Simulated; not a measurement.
# MgH₂O₂: electron bands

A single layer of MgH₂O₂ with a hexagonal cell, 4.0 Å from its lowest to its highest nuclei, with a = 3.186 Å in the plane. The plot shows bands taken from a PBE calculation by the program (a plane-wave cutoff of 420 eV and 10 × 10 × 1 k-points). Zero is the top of the valence band.

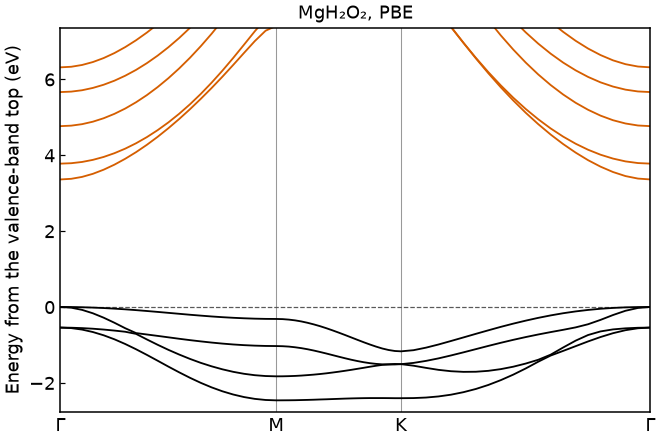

**Where on the path does the valence band peak?** At Γ.

**Where is the bottom of the conduction band?** At Γ.

**Is the gap on this path direct, and how large is it?** Direct, 3.36 eV.

Gaps from PBE tend to fall short of measured ones, often by a third or more.

The run (SCF and bands, PBE, MgH2O2, 5 atoms, k-mesh 10×10×1, cutoff 420 eV) took 0.7 s on 4 threads of AMD EPYC 9R45 (Zen 5), shared host.
